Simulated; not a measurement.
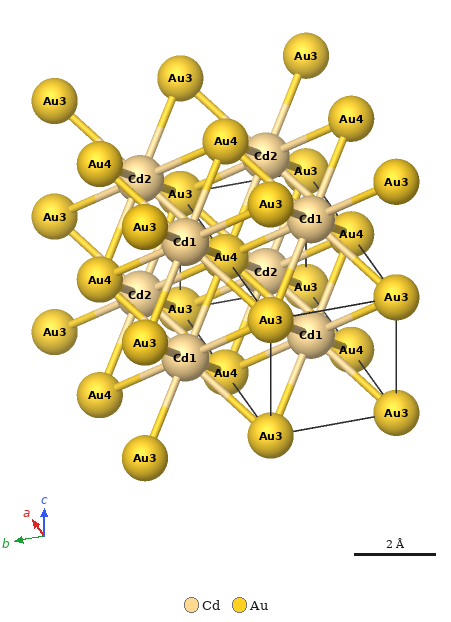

**Figure 1.** The starting structure (ball-and-stick view of the cell of the calculation, repeated 1 × 2 × 2, seen at an oblique angle; atoms are numbered from 1 in the order of the input). An atom can appear more than once, as a periodic image. Near neighbours in the periodic cell (some may lie outside the picture): Cd has 8 Au at 2.88 Å; Au has 8 Cd at 2.88 Å.

Molecular dynamics, with input and output: CdAu (part 1 of 2)

The run: molecular dynamics of CdAu (4 atoms in the cell). Method and program: DFT, PBE, PAW with the program's default frozen-core files, scalar-relativistic, no spin polarisation.

The structure derives from an entry of the Crystallography Open Database. It belongs to a series of runs on one base structure; here: 30 steps of 2.0 fs, thermostat or start set to 1200 K. Figures and captions count atoms from 1; the log counts them from 0 in places.

### Input
```yaml
crystal:
  lattice:
    - [6.64, 0.0, 0.0]
    - [0.0, 3.32, 0.0]
    - [0.0, 0.0, 3.32]
  atoms:
    - { symbol: Cd, position: [0.25, 0.5, 0.5] }
    - { symbol: Cd, position: [0.75, 0.5, 0.5] }
    - { symbol: Au, position: [0.0, 0.0, 0.0] }
    - { symbol: Au, position: [0.5, 0.0, 0.0] }
kpoints:
  mp_grid: { grid: [3, 6, 6] }
scf:
  occupations: { method: fermi_dirac, width: 0.08 }
hamiltonian:
  xc: pbe
  pseudopotentials: { kind: paw }
output:
  forces: true
  stress: true
md:
  timestep: 2.0
  n_steps: 30
  ensemble: nve
  temperature: 1200
  initial_velocities: maxwell_boltzmann
  seed: 769618
```

Machine: 2 threads of Arm Neoverse V2, 24 GiB of memory available, shared host.

Launch command:
```bash
dft run input.yaml --threads 2 --pin off --max-ram 4096MiB --backend cpu --events-out ev --progress --plain --runs-dir out
```

### Output
```
Warning: md: disabling space-group detection — thermal motion breaks the input geometry's symmetry, so no spatial operation reduces the k-mesh or symmetrises the density; time reversal is kept, so that k and −k are solved as one point where they differ and the mesh holds both, and exact exchange and, on two spinor components, a DFT+U term hold to it where the run has them: on two components no moment then forms, and a state that bears one, which a typed moment (crystal.atoms[].spin; refused beside efield: under a hybrid functional) reaches, can lie lower, under hf by electronvolts; crystal.symmetry.detect: false (a key that needs symmetry detection or time reversal refuses this as the deck is read) with time_reversal: false beside it drops time reversal too
Warning: output.stress: scf.convergence.dr2_threshold = 4e-9 eV (the default of an md: trajectory) is looser than the 4e-10 eV advised for a printed stress (1e-10 eV for each atom of the cell: 4). What an SCF threshold leaves in a stress goes as its square root, and in the free energy as the threshold itself, and one threshold admits the most on a small cell: of the crystals measured, under no hybrid functional and no lock of the moments, on runs that ended without the residual-converged pass, on stresses that held no estimate of that error, the worst erred by over 100 MPa in a component at 1e-7 eV an atom and by under 5 at 1e-10. Set scf.convergence.dr2_threshold to 4e-10 eV or tighter. The threshold is an SCF's pass mark: one that does not reach it within its budget of iterations ends unconverged, or closes short of it on a stop that the run arms, and scf.convergence.dr2_threshold's page says what that costs each kind of run
Engine: dft, aarch64-unknown-linux-gnu
Pseudopotentials: kind: paw
Pseudopotential: Cd, paw, valence charge 20, recommended cutoff 420 eV (normal), Cd.paw
Pseudopotential: Au, paw, valence charge 19, recommended cutoff 420 eV (normal), Au.paw
Functional definition: PBE
  parameter kappa = 0.804
  parameter beta = 0.06672455060314922
  exchange = pbe_x(kappa = kappa, mu = beta*pi^2/3)
  correlation = pbe_c(beta = beta)
Crystal: 4 atoms, lattice volume = 73.189 Å³
Basis set: ecut = 420 eV, 1447 PW (Γ), exchange–correlation on 90×48×48 points (8 copies of the dense FFT grid, shifted against one another)
Bands: 47, of which v1, the nominal top of the filled ones, is band 39 counted from 1 (38 counted from 0)
Symmetry: 1 space group operations
k-points: 56 of 108 (time reversal used)
Non-local potential: Cd, projectors of the file, l = 0: 3, l = 1: 2, l = 2: 2, l = 3: 1
Non-local potential: Au, projectors of the file, l = 0: 3, l = 1: 2, l = 2: 2, l = 3: 1
PAW form: soft (Blöchl's): semilocal exchange-correlation on the pseudo side does not see the compensation charge
PAW one-centre angular grid: Cd, 590 points (default); XC on 64 Gauss nodes
PAW one-centre angular grid: Au, 590 points (default); XC on 64 Gauss nodes
Initial density: superposition of atomic densities (neutral atoms: chi_scale 0, normalization atom), corrected by the library's trained network
Initial wavefunctions: pseudopotential atomic-orbital guess
Functional: x = pbe(κ = 0.804, μ = 0.2195149727645171), c = pbe(β = 0.06672455060314922)
SCF iter   1: F=—  HF=-42808.120580 eV  |F-HF|=—  |Δ(HF+E_count)|=         —  Δρ=1.92e-3  dr2=2.63e-3  ethr=1.77e-3  ⟨swp⟩=6.2  Hψ=8909  notcnv=0  defer=11
preconditioner: auto → Resta (q_TF=auto, 2.757 Å⁻¹)  ε∞=6.7  [insulator: Δε(μ)=0.497 eV  Ē_g=12.282 eV  σ=0.080 eV  W_gap=0.54  n_scr=28 (ndim 8)  ℏωp=29.4 eV  f_vac=0.000  D(μ)=1.84/eV (n_scr^D=16)  ε∞_Penn≈6.7]
SCF iter   2: F=—  HF=-42808.121952 eV  |F-HF|=—  |Δ(HF+E_count)|=   1.37e-3  Δρ=1.00e-3  dr2=5.88e-4  ethr=3.37e-6  ⟨swp⟩=2.2  Hψ=4364  notcnv=0  defer=24
SCF iter   3: F=—  HF=-42808.121990 eV  |F-HF|=—  |Δ(HF+E_count)|=   3.76e-5  Δρ=3.23e-4  dr2=5.97e-5  ethr=7.54e-7  ⟨swp⟩=2.2  Hψ=3673  notcnv=0  defer=24
SCF iter   4: F=—  HF=-42808.122035 eV  |F-HF|=—  |Δ(HF+E_count)|=   4.57e-5  Δρ=5.12e-5  dr2=1.17e-6  ethr=7.65e-8  ⟨swp⟩=2.0  Hψ=3463  notcnv=0  defer=24
SCF iter   5: F=—  HF=-42808.122038 eV  |F-HF|=—  |Δ(HF+E_count)|=   2.82e-6  Δρ=9.10e-6  dr2=4.70e-8  ethr=1.49e-9  ⟨swp⟩=2.0  Hψ=3812  notcnv=0  defer=24
SCF iter   6: F=—  HF=-42808.122038 eV  |F-HF|=—  |Δ(HF+E_count)|=   5.10e-9  Δρ=2.93e-6  dr2=5.42e-9  ethr=5.13e-12  ⟨swp⟩=4.6  Hψ=9454  notcnv=0
SCF iter   7: F=-42808.122038 eV  HF=-42808.122038 eV  |F-HF|=2.91e-11  |Δ(HF+E_count)|=  9.90e-10  Δρ=6.62e-7  dr2=2.42e-10  ethr=5.13e-12  ⟨swp⟩=4.0  Hψ=7751  notcnv=0
SCF 1 converged in 7 iterations: F = -42808.122038 eV  dr2 = 2.42e-10
  greatest PAW one-centre occupation: 1.000 electrons in one spin orbital (limit 2), on the Au atom at site 2 (counted from 0), in its partial waves of l = 0
md step     0: t =     0.00 fs  T =  1200.0 K  F+E_penalty+E_count = -42808.12203818 eV  E_kin = 0.465336 eV  conserved = -42807.65670218 eV  P_inst = 7.6788 GPa  (7 SCF iters)
Initial density: handed on by an earlier stage of this run
Initial wavefunctions: those handed on with the density
iter 1 solved again at ethr=3.40e-6 eV; its pass at ethr=3.10e-3 eV (dr2=2.65e-3 eV) is discarded
SCF iter   1: F=—  HF=-42808.122041 eV  |F-HF|=—  |Δ(HF+E_count)|=         —  Δρ=1.23e-3  dr2=2.18e-3  ethr=3.40e-6  ⟨swp⟩=2.2  Hψ=11383  notcnv=0  defer=2
preconditioner: auto → Resta (q_TF=auto, 2.757 Å⁻¹)  ε∞=6.8  [insulator: Δε(μ)=0.500 eV  Ē_g=12.268 eV  σ=0.080 eV  W_gap=0.55  n_scr=28 (ndim 8)  ℏωp=29.4 eV  f_vac=0.000  D(μ)=1.84/eV (n_scr^D=16)  ε∞_Penn≈6.8]
SCF iter   2: F=—  HF=-42808.121589 eV  |F-HF|=—  |Δ(HF+E_count)|=   4.52e-4  Δρ=5.68e-4  dr2=3.36e-4  ethr=2.79e-6  ⟨swp⟩=2.1  Hψ=3093  notcnv=0  defer=1
SCF iter   3: F=—  HF=-42808.121505 eV  |F-HF|=—  |Δ(HF+E_count)|=   8.44e-5  Δρ=1.01e-4  dr2=3.48e-6  ethr=4.30e-7  ⟨swp⟩=2.0  Hψ=3338  notcnv=0  defer=1
SCF iter   4: F=—  HF=-42808.121524 eV  |F-HF|=—  |Δ(HF+E_count)|=   1.94e-5  Δρ=3.22e-5  dr2=7.07e-7  ethr=4.47e-9  ⟨swp⟩=2.0  Hψ=4441  notcnv=0  defer=1
SCF iter   5: F=—  HF=-42808.121524 eV  |F-HF|=—  |Δ(HF+E_count)|=   1.45e-7  Δρ=6.94e-6  dr2=3.76e-8  ethr=9.07e-10  ⟨swp⟩=2.1  Hψ=4293  notcnv=0  defer=1
SCF iter   6: F=—  HF=-42808.121524 eV  |F-HF|=—  |Δ(HF+E_count)|=  8.15e-10  Δρ=2.64e-6  dr2=4.89e-9  ethr=5.13e-12  ⟨swp⟩=4.2  Hψ=8554  notcnv=0
SCF iter   7: F=-42808.121524 eV  HF=-42808.121524 eV  |F-HF|=1.89e-10  |Δ(HF+E_count)|=   1.00e-9  Δρ=6.73e-7  dr2=3.47e-10  ethr=5.13e-12  ⟨swp⟩=4.0  Hψ=7583  notcnv=0
SCF 2 converged in 7 iterations: F = -42808.121524 eV  dr2 = 3.47e-10
md step     1: t =     2.00 fs  T =  1198.7 K  F+E_penalty+E_count = -42808.12152382 eV  E_kin = 0.464823 eV  conserved = -42807.65670078 eV  P_inst = 7.6837 GPa  (7 SCF iters)
[... from here on the SCF iterations and repeated set-up lines of each step are left out, up to the last step ...]
SCF 3 converged in 7 iterations: F = -42808.119993 eV  dr2 = 3.44e-10
md step     2: t =     4.00 fs  T =  1194.7 K  F+E_penalty+E_count = -42808.11999281 eV  E_kin = 0.463294 eV  conserved = -42807.65669925 eV  P_inst = 7.6984 GPa  (7 SCF iters)
SCF 4 converged in 7 iterations: F = -42808.117465 eV  dr2 = 9.37e-10
md step     3: t =     6.00 fs  T =  1188.2 K  F+E_penalty+E_count = -42808.11746531 eV  E_kin = 0.460768 eV  conserved = -42807.65669778 eV  P_inst = 7.7226 GPa  (7 SCF iters)
SCF 5 converged in 7 iterations: F = -42808.113964 eV  dr2 = 9.57e-10
md step     4: t =     8.00 fs  T =  1179.2 K  F+E_penalty+E_count = -42808.11396403 eV  E_kin = 0.457268 eV  conserved = -42807.65669639 eV  P_inst = 7.7562 GPa  (7 SCF iters)
SCF 6 converged in 3 iterations: F = -42808.109514 eV  dr2 = 5.90e-10
md step     5: t =    10.00 fs  T =  1167.7 K  F+E_penalty+E_count = -42808.10951405 eV  E_kin = 0.452819 eV  conserved = -42807.65669471 eV  P_inst = 7.7990 GPa  (3 SCF iters)
SCF 7 converged in 2 iterations: F = -42808.104143 eV  dr2 = 3.60e-9
md step     6: t =    12.00 fs  T =  1153.9 K  F+E_penalty+E_count = -42808.10414263 eV  E_kin = 0.447450 eV  conserved = -42807.65669289 eV  P_inst = 7.8506 GPa  (2 SCF iters)
SCF 8 converged in 3 iterations: F = -42808.097879 eV  dr2 = 3.33e-10
md step     7: t =    14.00 fs  T =  1137.7 K  F+E_penalty+E_count = -42808.09787912 eV  E_kin = 0.441188 eV  conserved = -42807.65669112 eV  P_inst = 7.9109 GPa  (3 SCF iters)
SCF 9 converged in 2 iterations: F = -42808.090755 eV  dr2 = 4.10e-10
md step     8: t =    16.00 fs  T =  1119.4 K  F+E_penalty+E_count = -42808.09075491 eV  E_kin = 0.434066 eV  conserved = -42807.65668903 eV  P_inst = 7.9793 GPa  (2 SCF iters)
SCF 10 converged in 2 iterations: F = -42808.082803 eV  dr2 = 1.29e-9
md step     9: t =    18.00 fs  T =  1098.9 K  F+E_penalty+E_count = -42808.08280340 eV  E_kin = 0.426116 eV  conserved = -42807.65668696 eV  P_inst = 8.0556 GPa  (2 SCF iters)
SCF 11 converged in 7 iterations: F = -42808.074060 eV  dr2 = 2.51e-9
md step    10: t =    20.00 fs  T =  1076.3 K  F+E_penalty+E_count = -42808.07406006 eV  E_kin = 0.417375 eV  conserved = -42807.65668524 eV  P_inst = 8.1393 GPa  (7 SCF iters)
SCF 12 converged in 3 iterations: F = -42808.064562 eV  dr2 = 4.76e-10
md step    11: t =    22.00 fs  T =  1051.8 K  F+E_penalty+E_count = -42808.06456249 eV  E_kin = 0.407879 eV  conserved = -42807.65668314 eV  P_inst = 8.2302 GPa  (3 SCF iters)
SCF 13 converged in 3 iterations: F = -42808.054350 eV  dr2 = 4.13e-10
md step    12: t =    24.00 fs  T =  1025.5 K  F+E_penalty+E_count = -42808.05435049 eV  E_kin = 0.397670 eV  conserved = -42807.65668053 eV  P_inst = 8.3276 GPa  (3 SCF iters)
SCF 14 converged in 2 iterations: F = -42808.043466 eV  dr2 = 2.24e-9
md step    13: t =    26.00 fs  T =   997.4 K  F+E_penalty+E_count = -42808.04346617 eV  E_kin = 0.386788 eV  conserved = -42807.65667786 eV  P_inst = 8.4311 GPa  (2 SCF iters)
SCF 15 converged in 3 iterations: F = -42808.031954 eV  dr2 = 2.87e-10
md step    14: t =    28.00 fs  T =   967.8 K  F+E_penalty+E_count = -42808.03195410 eV  E_kin = 0.375279 eV  conserved = -42807.65667512 eV  P_inst = 8.5403 GPa  (3 SCF iters)
SCF 16 converged in 2 iterations: F = -42808.019861 eV  dr2 = 6.95e-10
md step    15: t =    30.00 fs  T =   936.6 K  F+E_penalty+E_count = -42808.01986135 eV  E_kin = 0.363189 eV  conserved = -42807.65667230 eV  P_inst = 8.6547 GPa  (2 SCF iters)
SCF 17 converged in 2 iterations: F = -42808.007238 eV  dr2 = 2.47e-9
md step    16: t =    32.00 fs  T =   904.0 K  F+E_penalty+E_count = -42808.00723766 eV  E_kin = 0.350568 eV  conserved = -42807.65666937 eV  P_inst = 8.7737 GPa  (2 SCF iters)
SCF 18 converged in 2 iterations: F = -42807.994135 eV  dr2 = 3.17e-9
md step    17: t =    34.00 fs  T =   870.3 K  F+E_penalty+E_count = -42807.99413542 eV  E_kin = 0.337469 eV  conserved = -42807.65666628 eV  P_inst = 8.8968 GPa  (2 SCF iters)
SCF 19 converged in 2 iterations: F = -42807.980610 eV  dr2 = 1.82e-9
md step    18: t =    36.00 fs  T =   835.4 K  F+E_penalty+E_count = -42807.98060979 eV  E_kin = 0.323947 eV  conserved = -42807.65666296 eV  P_inst = 9.0236 GPa  (2 SCF iters)
SCF 20 converged in 2 iterations: F = -42807.966719 eV  dr2 = 1.52e-9
md step    19: t =    38.00 fs  T =   799.6 K  F+E_penalty+E_count = -42807.96671862 eV  E_kin = 0.310059 eV  conserved = -42807.65665934 eV  P_inst = 9.1533 GPa  (2 SCF iters)
SCF 21 converged in 7 iterations: F = -42807.952522 eV  dr2 = 2.00e-9
md step    20: t =    40.00 fs  T =   763.0 K  F+E_penalty+E_count = -42807.95252242 eV  E_kin = 0.295867 eV  conserved = -42807.65665582 eV  P_inst = 9.2855 GPa  (7 SCF iters)
SCF 22 converged in 3 iterations: F = -42807.938084 eV  dr2 = 3.85e-10
md step    21: t =    42.00 fs  T =   725.8 K  F+E_penalty+E_count = -42807.93808429 eV  E_kin = 0.281432 eV  conserved = -42807.65665230 eV  P_inst = 9.4195 GPa  (3 SCF iters)
SCF 23 converged in 2 iterations: F = -42807.923470 eV  dr2 = 2.12e-9
md step    22: t =    44.00 fs  T =   688.1 K  F+E_penalty+E_count = -42807.92346968 eV  E_kin = 0.266821 eV  conserved = -42807.65664846 eV  P_inst = 9.5548 GPa  (2 SCF iters)
SCF 24 converged in 3 iterations: F = -42807.908746 eV  dr2 = 2.51e-10
md step    23: t =    46.00 fs  T =   650.1 K  F+E_penalty+E_count = -42807.90874621 eV  E_kin = 0.252102 eV  conserved = -42807.65664439 eV  P_inst = 9.6908 GPa  (3 SCF iters)
SCF 25 converged in 2 iterations: F = -42807.893983 eV  dr2 = 1.49e-9
md step    24: t =    48.00 fs  T =   612.1 K  F+E_penalty+E_count = -42807.89398334 eV  E_kin = 0.237343 eV  conserved = -42807.65664018 eV  P_inst = 9.8268 GPa  (2 SCF iters)
SCF 26 converged in 3 iterations: F = -42807.879252 eV  dr2 = 2.36e-10
md step    25: t =    50.00 fs  T =   574.1 K  F+E_penalty+E_count = -42807.87925209 eV  E_kin = 0.222616 eV  conserved = -42807.65663589 eV  P_inst = 9.9621 GPa  (3 SCF iters)
SCF 27 converged in 2 iterations: F = -42807.864625 eV  dr2 = 3.86e-10
md step    26: t =    52.00 fs  T =   536.4 K  F+E_penalty+E_count = -42807.86462457 eV  E_kin = 0.207993 eV  conserved = -42807.65663152 eV  P_inst = 10.0962 GPa  (2 SCF iters)
SCF 28 converged in 2 iterations: F = -42807.850174 eV  dr2 = 6.30e-10
md step    27: t =    54.00 fs  T =   499.1 K  F+E_penalty+E_count = -42807.85017355 eV  E_kin = 0.193546 eV  conserved = -42807.65662714 eV  P_inst = 10.2285 GPa  (2 SCF iters)
SCF 29 converged in 2 iterations: F = -42807.835972 eV  dr2 = 6.45e-10
md step    28: t =    56.00 fs  T =   462.5 K  F+E_penalty+E_count = -42807.83597197 eV  E_kin = 0.179349 eV  conserved = -42807.65662276 eV  P_inst = 10.3584 GPa  (2 SCF iters)
SCF 30 converged in 2 iterations: F = -42807.822092 eV  dr2 = 8.32e-10
md step    29: t =    58.00 fs  T =   426.7 K  F+E_penalty+E_count = -42807.82209234 eV  E_kin = 0.165474 eV  conserved = -42807.65661845 eV  P_inst = 10.4852 GPa  (2 SCF iters)
iter 1 solved again at ethr=2.74e-6 eV; its pass at ethr=3.10e-3 eV (dr2=2.14e-3 eV) is discarded
SCF iter   1: F=—  HF=-42807.808785 eV  |F-HF|=—  |Δ(HF+E_count)|=         —  Δρ=6.93e-4  dr2=6.02e-4  ethr=2.74e-6  ⟨swp⟩=2.7  Hψ=10600  notcnv=0
preconditioner: auto → Kerker (q_TF=auto, 2.757 Å⁻¹)  [metal: Δε(μ)=0.033 eV  Ē_g=12.343 eV  σ=0.080 eV  W_gap=0.10  n_scr=28 (ndim 8)  ℏωp=29.4 eV  f_vac=0.000  D(μ)=1.58/eV (n_scr^D=8)]
SCF iter   2: F=—  HF=-42807.808686 eV  |F-HF|=—  |Δ(HF+E_count)|=   9.97e-5  Δρ=3.88e-4  dr2=2.27e-4  ethr=7.72e-7  ⟨swp⟩=1.0  Hψ=2632  notcnv=0
SCF iter   3: F=—  HF=-42807.808624 eV  |F-HF|=—  |Δ(HF+E_count)|=   6.13e-5  Δρ=5.06e-5  dr2=9.41e-6  ethr=2.91e-7  ⟨swp⟩=2.0  Hψ=3322  notcnv=0
SCF iter   4: F=—  HF=-42807.808601 eV  |F-HF|=—  |Δ(HF+E_count)|=   2.35e-5  Δρ=2.82e-5  dr2=1.52e-6  ethr=1.21e-8  ⟨swp⟩=2.4  Hψ=3862  notcnv=0
SCF iter   5: F=—  HF=-42807.808606 eV  |F-HF|=—  |Δ(HF+E_count)|=   5.48e-6  Δρ=1.14e-5  dr2=3.09e-7  ethr=1.95e-9  ⟨swp⟩=2.6  Hψ=4427  notcnv=0
SCF iter   6: F=—  HF=-42807.808606 eV  |F-HF|=—  |Δ(HF+E_count)|=   6.31e-8  Δρ=2.89e-6  dr2=8.83e-9  ethr=3.96e-10  ⟨swp⟩=2.2  Hψ=3577  notcnv=0
SCF iter   7: F=-42807.808606 eV  HF=-42807.808606 eV  |F-HF|=3.49e-10  |Δ(HF+E_count)|=  9.31e-10  Δρ=1.11e-6  dr2=8.41e-10  ethr=5.13e-12  ⟨swp⟩=4.0  Hψ=7775  notcnv=0
SCF 31 converged in 7 iterations: F = -42807.808606 eV  dr2 = 8.41e-10
md step    30: t =    60.00 fs  T =   392.0 K  F+E_penalty+E_count = -42807.80860624 eV  E_kin = 0.151992 eV  conserved = -42807.65661427 eV  P_inst = 10.6083 GPa  (7 SCF iters)
```

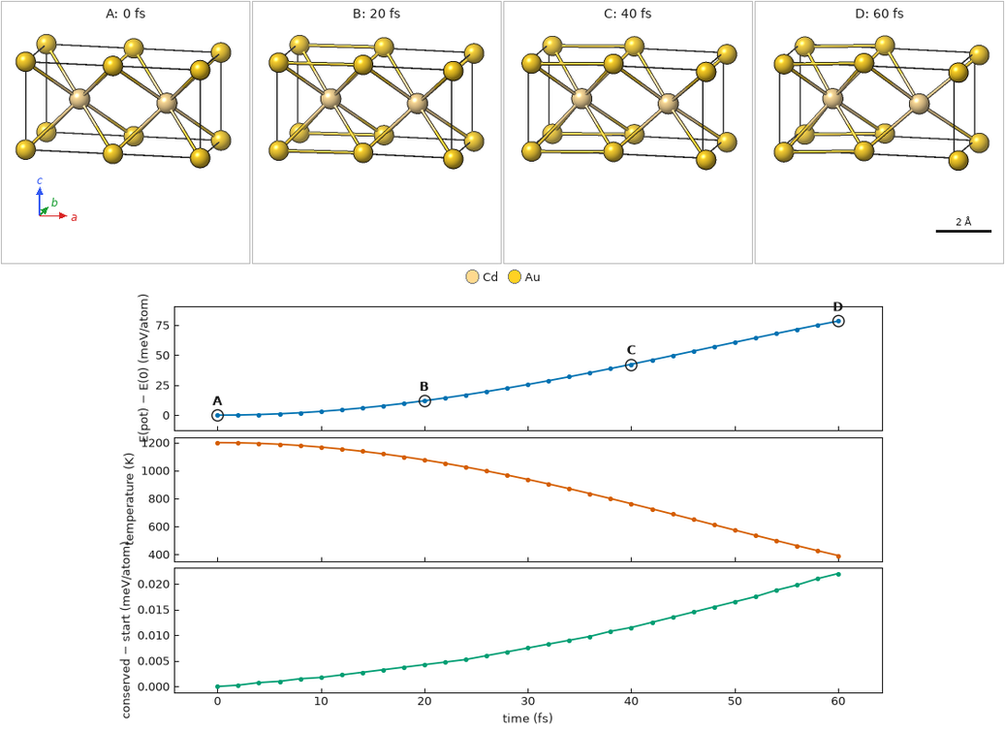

**Figure 2.** Frames of the molecular dynamics (ball-and-stick, simulation cell, seen slightly off an axis) above the curves, on which the letters mark them. The trajectory kept here has 31 frames over 60 fs. The temperature starts at 1200 K, ranges from 392 to 1200 K and averages 667 K over the second half. The potential energy ends 78.4 meV/atom above its first value. The conserved quantity stays within 0.022 meV/atom. With the common drift removed, the root-mean-square displacement is 0.18 Å.

```
SCF converged after 7 iterations
Free energy (F): -42807.808606 eV
Harris-Foulkes:  -42807.808606 eV  (|F-HF|=3.49e-10)
Internal energy: -42807.777437 eV  (E = F + TS)
E sigma→0 (E₀):  -42807.793022 eV
Entropy (-TS):   -0.031169 eV (-7.792 meV/atom)
Fermi energy:    18.550573 eV
--- Per-component energies (eV) ---
  E_band       = -1143.981190
  E_kinetic    = 2223.847603
  E_local      = -9102.764536  (includes V_loc(G=0)·N_el)
  E_nonlocal   = 211.738588
  E_hartree    = 4160.918148
  E_xc         = -813.067802
  E_vxc        = -998.645582  (∫ρ·V_xc dr)
  E_paw        = -27577.644370  (= ΣΔE_a)
  E_vpaw       = -1799.995286  (= ΣTr[D̂ρ^β])
  E_aug_tail   = 0.002885  (compensation charges beyond the density's cutoff)
  E_ewald      = -11910.807952
  E_smearing   = -0.031169  (= −TS)
  E_closure    = 0.000000  (closes the sum)
  Σ components = -42807.808606   (vs F -42807.808606, Δ=0.00e0)
```

Cost: the run behind this (4 atoms in its input) needed 2.2 min (wall time) on 2 threads of Arm Neoverse V2. The machine was shared, so the time is rough. The program was a development build.
